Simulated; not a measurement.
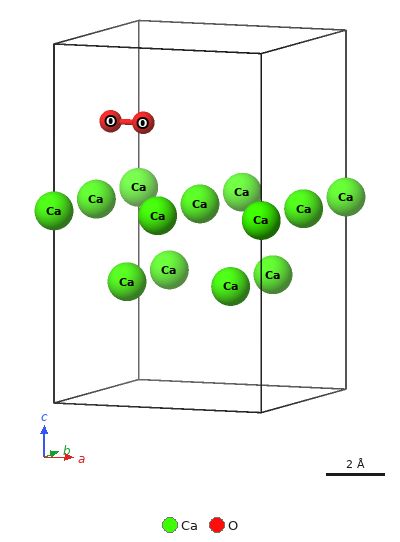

Figure 1. The structure (ball-and-stick view of the cell of the calculation, with the vacuum cut short, seen slightly off an axis).

## Ca$_{4}$O: single-point calculation (part 1 of 3)

The run: single-point calculation of Ca$_{4}$O (slab, 10 atoms in the cell). Method and program: DFT PBE, scalar-relativistic, plane waves, PAW, spin-polarised.

The structure derives from an entry of the Crystallography Open Database. Figures and captions count atoms from 1; the log counts them from 0 in places.

### Input
```yaml
crystal:
  lattice:
    - [7.8132359333, 0.0, 0.0]
    - [0.0, 7.8132359333, 0.0]
    - [0.0, 0.0, 20.6093934949]
  atoms:
    - { symbol: Ca, position: [0.25, 0.25, 0.1940862549] }
    - { symbol: Ca, position: [0.25, 0.75, 0.1940862549] }
    - { symbol: Ca, position: [0.75, 0.25, 0.1940862549] }
    - { symbol: Ca, position: [0.75, 0.75, 0.1940862549] }
    - { symbol: Ca, position: [0.0, 0.0, 0.3206981077] }
    - { symbol: Ca, position: [0.0, 0.5, 0.3206981077] }
    - { symbol: Ca, position: [0.5, 0.0, 0.3206981077] }
    - { symbol: Ca, position: [0.5, 0.5, 0.3206981077] }
    - { symbol: O, position: [0.1712874147, 0.25, 0.4662627989], spin: 1.0 }
    - { symbol: O, position: [0.3287125853, 0.25, 0.4662627989], spin: 1.0 }
basis:
  ecutwfc: 420
kpoints:
  mp_grid: { grid: [4, 4, 1] }
hamiltonian:
  xc: pbe
scf:
  occupations: { method: gaussian, width: 0.1 }
output:
  forces: true
  eigenvalues: true
  populations: true
magnetization:
  spin_polarized: true
efield:
  axis: 3
  dipole_correction: true
  ramp_width: 0.04
```

Run on 4 threads of Arm Neoverse V2, 24 GiB of memory available, shared host.

Launch command:
```bash
dft run input.yaml --threads 4 --pin off --max-ram 12288MiB --backend cpu --events-out ev --progress --plain --runs-dir out
```

### Log
```
Engine: dft, aarch64-unknown-linux-gnu
Pseudopotentials: kind: paw
Pseudopotential: Ca, paw, valence charge 10, recommended cutoff 420 eV (normal), Ca.paw
Pseudopotential: O, paw, valence charge 6, recommended cutoff 420 eV (normal), O.paw
Functional definition: PBE
  parameter kappa = 0.804
  parameter beta = 0.06672455060314922
  exchange = pbe_x(kappa = kappa, mu = beta*pi^2/3)
  correlation = pbe_c(beta = beta)
Crystal: 10 atoms, lattice volume = 1258.135 Å³
Basis set: ecut = 420 eV, 24565 PW (Γ), exchange–correlation on 108×108×288 points (8 copies of the dense FFT grid, shifted against one another)
Bands: 57, of which v1, the nominal top of the filled ones, is band 46 counted from 1 (45 counted from 0)
Symmetry: 4 space group operations
k-points: 9 of 16
Non-local potential: Ca, projectors of the file, l = 0: 3, l = 1: 2, l = 2: 2
Non-local potential: O, projectors of the file, l = 0: 2, l = 1: 2, l = 2: 1
PAW form: soft (Blöchl's): semilocal exchange-correlation on the pseudo side does not see the compensation charge
PAW one-centre angular grid: Ca, 110 points (default); XC on 64 Gauss nodes
PAW one-centre angular grid: O, 110 points (default); XC on 64 Gauss nodes
Starting moments: Σ|m| = 2 μB on 2 of 10 sites
Initial wavefunctions: pseudopotential atomic-orbital guess
Functional: x = pbe(κ = 0.804, μ = 0.2195149727645171), c = pbe(β = 0.06672455060314922)
```

Cost: the PBE single point behind this (10 atoms in its input) needed 1.8 min of wall time on 4 threads of Arm Neoverse V2. The machine was shared, so the time is rough. The program was a development build.
